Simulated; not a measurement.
Run report: LaAlSi, single-point calculation

LaAlSi (6 atoms in the cell), computed with DFT PBEsol, scalar-relativistic, plane waves, PAW, no spin polarisation.

The structure derives from a Materials Project entry. Figures and captions count atoms from 1; the log counts them from 0 in places.

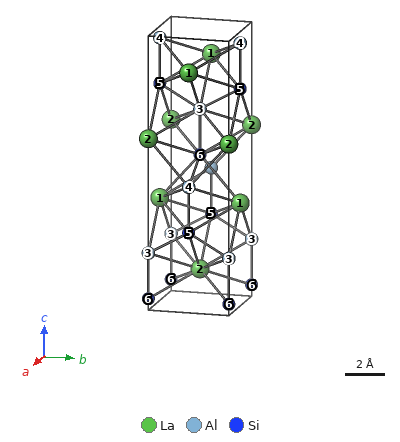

**Figure 1.** The input geometry (ball-and-stick view of the cell 2 times as large as that of the calculation, set on its symmetry axes, seen slightly off an axis; atoms are numbered from 1 in the order of the input). Near neighbours in the crystal (not all of them lie inside the picture): La has 6 Al at 3.27 to 3.30 Å and 6 Si at 3.26 to 3.30 Å; Al has 6 La at 3.27 to 3.30 Å and 3 Si at 2.44 to 2.49 Å; Si has 3 Al at 2.44 to 2.49 Å and 6 La at 3.26 to 3.30 Å.

**Input file**
```yaml
crystal:
  lattice:
    - [0.0, -4.33375618, 0.0]
    - [4.33375618, 0.0, 0.0]
    - [-2.16687809, 2.16687809, 7.32415064]
  atoms:
    - { symbol: La, position: [0.37502555, 0.87502555, 0.7500511] }
    - { symbol: La, position: [0.62502555, 0.62502555, 0.2500511] }
    - { symbol: Al, position: [0.20826459, 0.20826459, 0.41652918] }
    - { symbol: Al, position: [0.95826459, 0.45826459, 0.91652918] }
    - { symbol: Si, position: [0.79170886, 0.29170886, 0.58341772] }
    - { symbol: Si, position: [0.04170886, 0.04170886, 0.08341772] }
basis:
  ecutwfc: 420
  fft_grid_basis: typed
kpoints:
  mp_grid: { grid: [8, 8, 8] }
hamiltonian:
  xc: pbesol
  pseudopotentials: { kind: paw }
scf:
  occupations: { method: gaussian, width: 0.05 }
output:
  forces: true
  stress: true
  eigenvalues: true
  bader: true
  write_density: true
  volumetric_format: npy
```

Run on 2 threads of Arm Neoverse N1, 98 GiB of memory available, shared host.

Command:
```bash
dft run input.yaml --threads 2 --pin off --max-ram 4096MiB --backend cpu --events-out ev --progress --plain --runs-dir out
```

**Output**
```
Engine: dft, aarch64-unknown-linux-gnu
Pseudopotentials: kind: paw
Pseudopotential: La, paw, valence charge 11, recommended cutoff 420 eV (normal), La.paw
Pseudopotential: Al, paw, valence charge 3, recommended cutoff 420 eV (normal), Al.paw
Pseudopotential: Si, paw, valence charge 4, recommended cutoff 420 eV (normal), Si.paw
Functional definition: PBEsol
  exchange = pbesol_x
  correlation = pbesol_c
Crystal: 6 atoms, lattice volume = 137.558 Å³
Basis set: ecut = 420 eV, 2713 PW (Γ), exchange–correlation on 60×60×108 points (8 copies of the dense FFT grid, shifted against one another)
Bands: 24, of which v1, the nominal top of the filled ones, is band 18 counted from 1 (17 counted from 0)
Symmetry: 8 space group operations
Space group: I41md (ITA 109), of the structure as read, at distance tolerance 5.2e-5 Å
k-points: 59 of 512 (time reversal used)
Non-local potential: La, projectors of the file, l = 0: 3, l = 1: 2, l = 2: 2, l = 3: 3
Non-local potential: Al, projectors of the file, l = 0: 2, l = 1: 2, l = 2: 1
Non-local potential: Si, projectors of the file, l = 0: 2, l = 1: 2, l = 2: 2
PAW form: soft (Blöchl's): semilocal exchange-correlation on the pseudo side does not see the compensation charge
PAW frozen core: La, regenerated for the run's functional, and the local potential with it (the file was generated under x = pbe(κ = 0.804, μ = 0.2195149727645171), c = pbe(β = 0.06672455060314922))
PAW frozen core: Al, regenerated for the run's functional, and the local potential with it (the file was generated under x = pbe(κ = 0.804, μ = 0.2195149727645171), c = pbe(β = 0.06672455060314922))
PAW frozen core: Si, regenerated for the run's functional, and the local potential with it (the file was generated under x = pbe(κ = 0.804, μ = 0.2195149727645171), c = pbe(β = 0.06672455060314922))
PAW one-centre angular grid: La, 590 points (default); XC on 64 Gauss nodes
PAW one-centre angular grid: Al, 110 points (default); XC on 64 Gauss nodes
PAW one-centre angular grid: Si, 110 points (default); XC on 64 Gauss nodes
Initial density: superposition of atomic densities (neutral atoms: chi_scale 0, normalization atom), corrected by the library's trained network
Initial wavefunctions: pseudopotential atomic-orbital guess
Functional: x = pbesol(κ = 0.804, μ = 0.12345679012345678), c = pbesol(β = 0.046)
SCF iter   1: F=—  HF=-14618.800356 eV  |F-HF|=—  |Δ(HF+E_count)|=         —  Δρ=3.00e-3  dr2=2.80e-2  ethr=1.77e-3  ⟨swp⟩=6.5  Hψ=7828  notcnv=0
preconditioner: auto → Kerker (q_TF=auto, 2.182 Å⁻¹)  [metal: Δε(μ)=0.044 eV  Ē_g=9.737 eV  σ=0.050 eV  W_gap=0.44  n_scr=24 (ndim 8)  ℏωp=17.9 eV  f_vac=0.000  D(μ)=1.15/eV (n_scr^D=2)]
SCF iter   2: F=—  HF=-14618.793265 eV  |F-HF|=—  |Δ(HF+E_count)|=   7.09e-3  Δρ=1.70e-3  dr2=8.29e-3  ethr=7.78e-5  ⟨swp⟩=2.8  Hψ=2979  notcnv=0  defer=11
SCF iter   3: F=—  HF=-14618.791132 eV  |F-HF|=—  |Δ(HF+E_count)|=   2.13e-3  Δρ=3.40e-4  dr2=3.41e-4  ethr=2.30e-5  ⟨swp⟩=2.2  Hψ=2211  notcnv=0  defer=11
SCF iter   4: F=—  HF=-14618.791052 eV  |F-HF|=—  |Δ(HF+E_count)|=   8.00e-5  Δρ=1.07e-4  dr2=2.71e-5  ethr=9.47e-7  ⟨swp⟩=2.0  Hψ=2024  notcnv=0  defer=5
automatic band count: iteration 4 solves 23 bands in place of 24: the levels show a gap, and the empty bands left out lie too high to hold charge; the band table lists the bands solved (type scf.n_extra_bands for more)
SCF iter   5: F=—  HF=-14618.791043 eV  |F-HF|=—  |Δ(HF+E_count)|=   9.46e-6  Δρ=1.91e-5  dr2=5.56e-7  ethr=7.53e-8  ⟨swp⟩=2.0  Hψ=1922  notcnv=0  defer=5
SCF iter   6: F=-14618.791043 eV  HF=-14618.791043 eV  |F-HF|=6.88e-9  |Δ(HF+E_count)|=   5.78e-8  Δρ=3.42e-6  dr2=2.09e-8  ethr=2.78e-10  ⟨swp⟩=11.0  Hψ=6846  notcnv=0
SCF 1 converged in 6 iterations: F = -14618.791043 eV  dr2 = 2.09e-8
  greatest PAW one-centre occupation: 0.972 electrons in one spin orbital (limit 2), on the La atom at site 1 (counted from 0), in its partial waves of l = 0
```

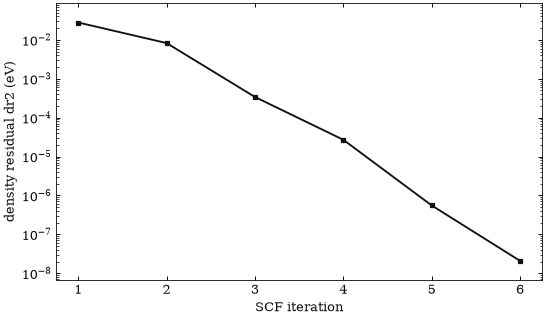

**Figure 2.** Convergence of the self-consistent field: density residual dr2 against the SCF iteration. The residual falls at every step.

```
SCF converged after 6 iterations
Free energy (F): -14618.791043 eV
Harris-Foulkes:  -14618.791043 eV  (|F-HF|=6.88e-9)
Internal energy: -14618.789402 eV  (E = F + TS)
E sigma→0 (E₀):  -14618.790223 eV
Entropy (-TS):   -0.001641 eV (-0.273 meV/atom)
Fermi energy:    9.597593 eV
--- Per-component energies (eV) ---
  E_band       = -52.746060
  E_kinetic    = 509.973921
  E_local      = -727.513492  (includes V_loc(G=0)·N_el)
  E_nonlocal   = 264.889094
  E_hartree    = 244.270106
  E_xc         = -465.414082
  E_vxc        = -447.190269  (∫ρ·V_xc dr)
  E_paw        = -12564.149002  (= ΣΔE_a)
  E_vpaw       = -141.447816  (= ΣTr[D̂ρ^β])
  E_aug_tail   = 0.000006  (compensation charges beyond the density's cutoff)
  E_ewald      = -1881.286373
  E_core_change = 0.440418  (= ΣΔE_core)
  E_smearing   = -0.001641  (= −TS)
  E_closure    = 0.000000  (closes the sum)
  Σ components = -14618.791043   (vs F -14618.791043, Δ=0.00e0)
--- Forces (eV/Å), atoms counted from 1 ---
  atom   1  La     0.00000000    -0.00000000     0.00099513
  atom   2  La    -0.00000000    -0.00000000     0.00099513
  atom   3  Al     0.00000000     0.00000000     0.05714905
  atom   4  Al     0.00000000     0.00000000     0.05714905
  atom   5  Si     0.00000000     0.00000000    -0.05814458
  atom   6  Si    -0.00000000    -0.00000000    -0.05814458
  max |Σ_I F_I| component: 8.05e-7 eV/Å
--- Stress (GPa, compression-positive) ---
       -2.713341       0.000000      -0.000000
        0.000000      -2.713341       0.000000
       -0.000000       0.000000      -1.584620
  P = ⅓ Tr σ = -2.3371 GPa (-23.371 kbar)
--- Band table (eV; the first three rows and the last of 59) ---
  k-point 0: bands = ["-22.8381", "-22.8064", "-6.8419", "-6.5010", "-6.5010", "-6.4830", "-6.4830", "-6.3732", "-0.0766", "1.8577", "3.5398", "7.4232", "7.4232", "7.6809", "8.1008", "8.2968", "8.2968", "9.1367", "9.8725", "10.2835", "10.7078", "11.1597", "11.1597"]
  k-point 1: bands = ["-22.8369", "-22.8076", "-6.8256", "-6.5117", "-6.5117", "-6.4722", "-6.4722", "-6.3928", "-0.0263", "1.7059", "3.7348", "7.3865", "7.4251", "7.4251", "8.1523", "8.2873", "8.2873", "8.9248", "10.1242", "10.3493", "10.8916", "11.0012", "11.0012"]
  k-point 2: bands = ["-22.8335", "-22.8111", "-6.7786", "-6.5254", "-6.5254", "-6.4581", "-6.4581", "-6.4479", "0.1206", "1.3746", "4.1961", "6.8020", "7.4296", "7.4296", "8.1490", "8.2654", "8.2654", "8.6043", "10.5375", "10.5979", "10.8431", "10.8431", "11.1937"]
  k-point 58: bands = ["-22.7962", "-22.7962", "-6.7676", "-6.7676", "-6.7274", "-6.7274", "-6.4801", "-6.4801", "1.4693", "1.4693", "4.2224", "4.2224", "6.7077", "6.7077", "7.4527", "7.4527", "8.5768", "8.5768", "10.7318", "10.7318", "11.5386", "11.5386", "11.6662"]
--- Bader charges: 6 sites ---
  site symbol  charge [e]  shift [e]
     0     La      1.1978     0.0000
     1     La      1.1978     0.0000
     2     Al      0.9193     0.0022
     3     Al      0.9193     0.0022
     4     Si     -2.1171     0.0022
     5     Si     -2.1171     0.0022
  estimated error of the sums over rays = 9.0e-4 e
```

**Key numbers**

- outcome: converged
- space group (tolerance 0.01 Å): I4₁md (109)
- electrons treated: 36
- free energy: −14618.7910 eV
- Fermi energy: 9.598 eV
- gap on the k-point mesh: none (metallic)
- pressure: −2.34 GPa
- largest force (length of the vector): 0.058 eV/Å
- wall time: 86 s (CPU time 2.9 min)
- peak memory: 0.45 GiB
